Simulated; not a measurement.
## Run report: CdNH2Br, molecular dynamics (part 1 of 2)

- system: CdNH2Br, SMILES [NH2][Cd][Br]
- method: RKS r2SCAN-d3bj/def2-SVP

The geometry comes from this level: PBE0-D4/def2-TZVP. Figures and captions count atoms from 1; the log counts them from 0 in places.

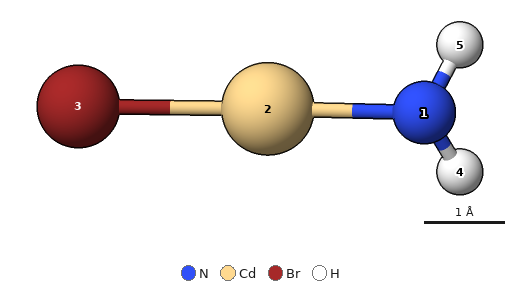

*The input geometry (ball-and-stick view, seen on its broad side; atoms are numbered from 1 in the order of the input). Sticks mark near contacts.*

Bond lengths as drawn: Br–Cd 2.41 Å, Cd–N 2.01 Å and H–N 1.01 Å.

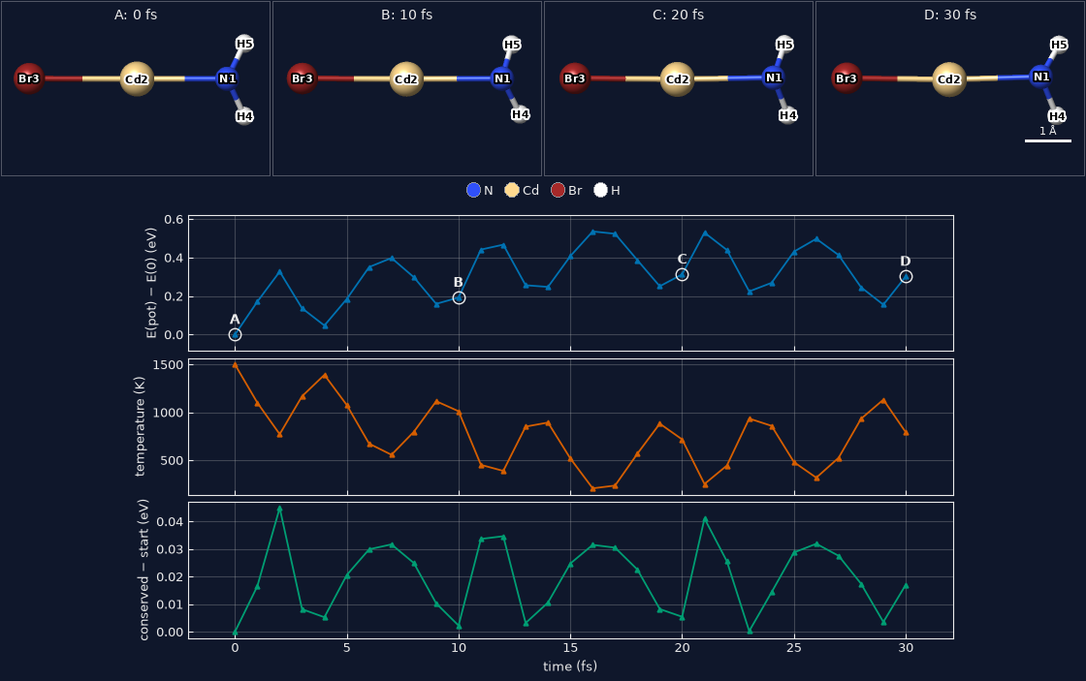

*Frames of the molecular dynamics (ball-and-stick, seen on its broad side) above the curves, on which the letters mark them.*

The trajectory kept here has 31 frames over 30 fs. The temperature starts at 1500 K, ranges from 206 to 1500 K and averages 613 K over the second half. The potential energy ends 0.302 eV above its first value. The conserved quantity stays within 0.045 eV. After an unweighted best fit of the last frame on the first, the root-mean-square displacement is 0.06 Å.

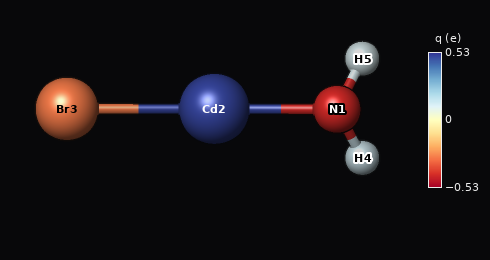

*Mulliken charges, as the colour of each atom (ball-and-stick view, seen on its broad side; atoms are numbered from 1 in the order of the input).*

By element: N −0.44, Cd +0.50, Br −0.29 and H +0.10 to +0.12 e.

These pictures come from the run below.

### Input file
```yaml
crystal:
  periodic: [false, false, false]
  atoms:
    - {symbol: N, position_ang: [-0.321330, 1.005106, -0.415550]}
    - {symbol: Cd, position_ang: [0.497910, -0.730431, 0.189244]}
    - {symbol: Br, position_ang: [1.653926, -2.745886, 0.820861]}
    - {symbol: H, position_ang: [-1.128862, 0.845663, -1.008146]}
    - {symbol: H, position_ang: [-0.651843, 1.551849, 0.372190]}
basis:
  gaussian: {orbitals: def2-SVP}
hamiltonian: {xc: {name: r2SCAN}, dispersion: d3bj}
md: {timestep: 1 fs, n_steps: 30, ensemble: nvt_nose_hoover, temperature: 1500, initial_velocities: maxwell_boltzmann, seed: 15}
```

Command:
```bash
dft run in.yaml --threads 4 --pin off --events-out ev --progress --plain --max-ram 10444MiB
```

### Log
```
Warning: the engine holds no damping parameters fitted to this dispersion correction and functional, so the run takes those fitted to r2scan beside the three-body term, which d3bj leaves out (hamiltonian.dispersion, under Limitations)
Functional definition: r2SCAN
  name "r2SCAN"
  cite "Furness, Kaplan, Ning, Perdew & Sun, J. Phys. Chem. Lett. 11, 8208 (2020) doi:10.1021/acs.jpclett.0c02405"
  cite "Furness, Kaplan, Ning, Perdew & Sun, J. Phys. Chem. Lett. 11, 9248 (2020) doi:10.1021/acs.jpclett.0c03077"
  parent r2scan
  parameter k0 = 0.174
  parameter k1 = 0.065
  parameter a1 = 4.9479
  exchange = r2scan_x(k0 = k0, k1 = k1, a1 = a1)
  correlation = r2scan_c
941 factors; their error is unknown
mean field evaluation 1: about -76116.2449 eV, gradient 6.4e1 eV
mean field evaluation 2: about -76052.4666 eV, gradient 1.4e2 eV
mean field evaluation 4: about -76124.5876 eV, gradient 1.7e1 eV
mean field evaluation 8: about -76125.2573 eV, gradient 3.6e-2 eV
mean field evaluation 16: about -76125.1881 eV, gradient 3.2e-5 eV
mean field -76125.18807718 eV, -2797.5490623306 hartree, gradient 3.2e-5 eV, S^2 0.000000; 0 other end points of the search recorded, 0 dependent functions left out
the calculation of the forces begins
reference -76125.18808881 eV, -2797.5490627580 hartree; 32, 32 occupied and 55, 55 virtual orbitals, 941 factors
md step     0: t =     0.00 fs  T =  1500.0 K  F+E_penalty+E_count = -76125.21295035 eV  E_kin = 0.581670 eV  conserved = -76124.63128036 eV  (29 SCF iters)
these checks for a lower state are left out or cut short: starts, cluster_reference, orbital_swaps, neighbouring_geometries, increment
941 factors; their error is unknown
mean field -76125.01690085 eV, -2797.5427717165 hartree, gradient 2.5e-5 eV, S^2 0.000000; 0 other end points of the search recorded, 0 dependent functions left out
the calculation of the forces begins
reference -76125.01691247 eV, -2797.5427721436 hartree; 32, 32 occupied and 55, 55 virtual orbitals, 941 factors
md step     1: t =     1.00 fs  T =  1101.3 K  F+E_penalty+E_count = -76125.04179361 eV  E_kin = 0.427062 eV  conserved = -76124.61473473 eV  (29 SCF iters, 3 dispersion substeps)
[... from here on the SCF iterations and repeated set-up lines of each step are left out, up to the last step ...]
md step     2: t =     2.00 fs  T =   772.2 K  F+E_penalty+E_count = -76124.88582168 eV  E_kin = 0.299462 eV  conserved = -76124.58638270 eV  (29 SCF iters, 3 dispersion substeps)
md step     3: t =     3.00 fs  T =  1168.8 K  F+E_penalty+E_count = -76125.07622303 eV  E_kin = 0.453224 eV  conserved = -76124.62307732 eV  (29 SCF iters, 3 dispersion substeps)
md step     4: t =     4.00 fs  T =  1392.5 K  F+E_penalty+E_count = -76125.16580318 eV  E_kin = 0.539979 eV  conserved = -76124.62599772 eV  (30 SCF iters, 3 dispersion substeps)
md step     5: t =     5.00 fs  T =  1077.0 K  F+E_penalty+E_count = -76125.02807160 eV  E_kin = 0.417653 eV  conserved = -76124.61069353 eV  (30 SCF iters, 3 dispersion substeps)
md step     6: t =     6.00 fs  T =   673.2 K  F+E_penalty+E_count = -76124.86205346 eV  E_kin = 0.261047 eV  conserved = -76124.60137277 eV  (30 SCF iters, 3 dispersion substeps)
md step     7: t =     7.00 fs  T =   557.0 K  F+E_penalty+E_count = -76124.81512389 eV  E_kin = 0.215998 eV  conserved = -76124.59958094 eV  (31 SCF iters, 3 dispersion substeps)
md step     8: t =     8.00 fs  T =   797.2 K  F+E_penalty+E_count = -76124.91489860 eV  E_kin = 0.309139 eV  conserved = -76124.60634735 eV  (30 SCF iters, 3 dispersion substeps)
md step     9: t =     9.00 fs  T =  1116.8 K  F+E_penalty+E_count = -76125.05326128 eV  E_kin = 0.433089 eV  conserved = -76124.62098047 eV  (30 SCF iters, 3 dispersion substeps)
md step    10: t =    10.00 fs  T =  1012.2 K  F+E_penalty+E_count = -76125.02044854 eV  E_kin = 0.392501 eV  conserved = -76124.62902303 eV  (30 SCF iters, 3 dispersion substeps)
md step    11: t =    11.00 fs  T =   451.5 K  F+E_penalty+E_count = -76124.77140705 eV  E_kin = 0.175083 eV  conserved = -76124.59760167 eV  (30 SCF iters, 3 dispersion substeps)
md step    12: t =    12.00 fs  T =   388.5 K  F+E_penalty+E_count = -76124.74586643 eV  E_kin = 0.150660 eV  conserved = -76124.59662278 eV  (30 SCF iters, 3 dispersion substeps)
md step    13: t =    13.00 fs  T =   851.3 K  F+E_penalty+E_count = -76124.95657780 eV  E_kin = 0.330134 eV  conserved = -76124.62810227 eV  (29 SCF iters, 3 dispersion substeps)
md step    14: t =    14.00 fs  T =   894.0 K  F+E_penalty+E_count = -76124.96530954 eV  E_kin = 0.346660 eV  conserved = -76124.62067703 eV  (30 SCF iters, 3 dispersion substeps)
md step    15: t =    15.00 fs  T =   518.4 K  F+E_penalty+E_count = -76124.80520039 eV  E_kin = 0.201031 eV  conserved = -76124.60651827 eV  (30 SCF iters, 3 dispersion substeps)
md step    16: t =    16.00 fs  T =   206.1 K  F+E_penalty+E_count = -76124.67715903 eV  E_kin = 0.079934 eV  conserved = -76124.59975622 eV  (30 SCF iters, 3 dispersion substeps)
md step    17: t =    17.00 fs  T =   235.2 K  F+E_penalty+E_count = -76124.68931277 eV  E_kin = 0.091200 eV  conserved = -76124.60077025 eV  (31 SCF iters, 3 dispersion substeps)
md step    18: t =    18.00 fs  T =   569.1 K  F+E_penalty+E_count = -76124.82648659 eV  E_kin = 0.220677 eV  conserved = -76124.60872691 eV  (30 SCF iters, 3 dispersion substeps)
md step    19: t =    19.00 fs  T =   882.6 K  F+E_penalty+E_count = -76124.96185632 eV  E_kin = 0.342238 eV  conserved = -76124.62303614 eV  (28 SCF iters, 3 dispersion substeps)
md step    20: t =    20.00 fs  T =   717.5 K  F+E_penalty+E_count = -76124.90005811 eV  E_kin = 0.278221 eV  conserved = -76124.62583429 eV  (30 SCF iters, 3 dispersion substeps)
md step    21: t =    21.00 fs  T =   251.6 K  F+E_penalty+E_count = -76124.68337626 eV  E_kin = 0.097555 eV  conserved = -76124.59018743 eV  (30 SCF iters, 3 dispersion substeps)
md step    22: t =    22.00 fs  T =   444.2 K  F+E_penalty+E_count = -76124.77327121 eV  E_kin = 0.172236 eV  conserved = -76124.60569150 eV  (30 SCF iters, 3 dispersion substeps)
md step    23: t =    23.00 fs  T =   935.6 K  F+E_penalty+E_count = -76124.98855951 eV  E_kin = 0.362809 eV  conserved = -76124.63101930 eV  (29 SCF iters, 3 dispersion substeps)
md step    24: t =    24.00 fs  T =   859.5 K  F+E_penalty+E_count = -76124.94413540 eV  E_kin = 0.333282 eV  conserved = -76124.61694771 eV  (31 SCF iters, 3 dispersion substeps)
md step    25: t =    25.00 fs  T =   480.6 K  F+E_penalty+E_count = -76124.78215708 eV  E_kin = 0.186372 eV  conserved = -76124.60251869 eV  (30 SCF iters, 3 dispersion substeps)
md step    26: t =    26.00 fs  T =   317.5 K  F+E_penalty+E_count = -76124.71532437 eV  E_kin = 0.123106 eV  conserved = -76124.59935436 eV  (31 SCF iters, 3 dispersion substeps)
md step    27: t =    27.00 fs  T =   525.8 K  F+E_penalty+E_count = -76124.80004134 eV  E_kin = 0.203903 eV  conserved = -76124.60372692 eV  (31 SCF iters, 3 dispersion substeps)
md step    28: t =    28.00 fs  T =   932.8 K  F+E_penalty+E_count = -76124.96713237 eV  E_kin = 0.361708 eV  conserved = -76124.61383475 eV  (31 SCF iters, 3 dispersion substeps)
md step    29: t =    29.00 fs  T =  1133.0 K  F+E_penalty+E_count = -76125.05745250 eV  E_kin = 0.439336 eV  conserved = -76124.62772398 eV  (30 SCF iters, 3 dispersion substeps)
these checks for a lower state are left out or cut short: starts, cluster_reference, orbital_swaps, neighbouring_geometries, increment
941 factors; their error is unknown
mean field -76124.88601628 eV, -2797.5379617972 hartree, gradient 5.5e-6 eV, S^2 0.000000; 0 other end points of the search recorded, 0 dependent functions left out
the calculation of the forces begins
reference -76124.88602783 eV, -2797.5379622217 hartree; 32, 32 occupied and 55, 55 virtual orbitals, 941 factors
941 factors; their error is unknown
mean field evaluation 256: about -76124.9552 eV, gradient 3.0e-1 eV
mean field -76124.88601628 eV, -2797.5379617972 hartree, gradient 6.9e-6 eV, S^2 0.000000; 1 other end points of the search recorded, 0 dependent functions left out
the calculation of the forces begins
reference -76124.88602783 eV, -2797.5379622217 hartree; 32, 32 occupied and 55, 55 virtual orbitals, 941 factors
md step    30: t =    30.00 fs  T =   793.4 K  F+E_penalty+E_count = -76124.91118400 eV  E_kin = 0.307673 eV  conserved = -76124.61425753 eV  (28 SCF iters, 3 dispersion substeps)
Total energy: -76124.91119555 eV, -2797.5388871185 hartree
Atom 0 at    -0.212996     1.033635    -0.421132 Å, force     0.055819    -3.348979    -3.924343 eV/Å
Atom 1 at     0.493332    -0.780394     0.205436 Å, force    -0.853823     2.044216    -0.471704 eV/Å
Atom 2 at     1.639253    -2.680788     0.799903 Å, force     0.835458    -1.543248     0.452676 eV/Å
Atom 3 at    -1.091190     0.819424    -0.980283 Å, force     1.223259     0.402857     0.648321 eV/Å
Atom 4 at    -0.521203     1.593298     0.277503 Å, force    -1.260713     2.445154     3.295050 eV/Å
Dipole moment:    -0.438291     0.227246     0.012227 e Å
```

### Trajectory as extended XYZ (Å, eV, eV/Å), 31 frames, from step=0 to step=30
```
5
Properties=species:S:1:pos:R:3:forces:R:3 step=0 time_fs=0.0 energy=-76125.21295 temperature=1500.0
N    -0.3213    1.0051   -0.4155    0.4586  -0.1405  -0.0866
Cd    0.4979   -0.7304    0.1892   -0.0499   0.0537  -0.0102
Br    1.6539   -2.7459    0.8209    0.0356  -0.0501   0.0133
H    -1.1289    0.8457   -1.0081   -0.3005  -0.0475  -0.1849
H    -0.6518    1.5518    0.3722   -0.1438   0.1844   0.2683
5
Properties=species:S:1:pos:R:3:forces:R:3 step=1 time_fs=1.0 energy=-76125.04179 temperature=1101.3
N    -0.3217    1.0176   -0.4164    1.0953  -2.6655  -3.7993
Cd    0.4989   -0.7344    0.1907   -0.1818   0.3324  -0.1549
Br    1.6525   -2.7420    0.8196    0.0851  -0.1444   0.0452
H    -1.1487    0.8537   -1.0189    0.4889   0.0795   0.3605
H    -0.6250    1.5042    0.3315   -1.4875   2.3980   3.5486
5
Properties=species:S:1:pos:R:3:forces:R:3 step=2 time_fs=2.0 energy=-76124.88582 temperature=772.2
N    -0.3213    1.0282   -0.4199    1.3412  -3.7686  -5.6294
Cd    0.4999   -0.7383    0.1922   -0.3059   0.5754  -0.2826
Br    1.6510   -2.7382    0.8184    0.1390  -0.2422   0.0800
H    -1.1638    0.8625   -1.0261    0.9412   0.1605   0.7056
H    -0.6125    1.4794    0.3248   -2.1156   3.2749   5.1264
5
Properties=species:S:1:pos:R:3:forces:R:3 step=3 time_fs=3.0 energy=-76125.07622 temperature=1168.8
N    -0.3200    1.0362   -0.4273    0.4779  -2.2777  -3.1109
Cd    0.5009   -0.7421    0.1936   -0.4276   0.7821  -0.3890
Br    1.6496   -2.7344    0.8171    0.1985  -0.3438   0.1182
H    -1.1700    0.8728   -1.0266    0.9375   0.1594   0.7665
H    -0.6202    1.4860    0.3672   -1.1862   1.6800   2.6152
5
Properties=species:S:1:pos:R:3:forces:R:3 step=4 time_fs=4.0 energy=-76125.16580 temperature=1392.5
N    -0.3184    1.0427   -0.4368   -0.2057  -0.4600   0.3916
Cd    0.5019   -0.7459    0.1950   -0.5500   0.9784  -0.4771
Br    1.6482   -2.7306    0.8159    0.2600  -0.4460   0.1571
H    -1.1671    0.8846   -1.0198    0.5261   0.0815   0.5598
H    -0.6392    1.5087    0.4346   -0.0303  -0.1539  -0.6314
5
Properties=species:S:1:pos:R:3:forces:R:3 step=5 time_fs=5.0 energy=-76125.02807 temperature=1077.0
N    -0.3169    1.0489   -0.4461   -0.1224   0.5394   2.7003
Cd    0.5028   -0.7497    0.1963   -0.6690   1.1782  -0.5555
Br    1.6468   -2.7269    0.8147    0.3203  -0.5468   0.1945
H    -1.1592    0.8972   -1.0076   -0.1501  -0.0472   0.1641
H    -0.6585    1.5300    0.4960    0.6212  -1.1236  -2.5034
```

Time and hardware: the run behind this (5 atoms in its input) needed 45 s of wall time on 4 threads of Arm Neoverse V2. The host was shared with other jobs. The program was a development build.
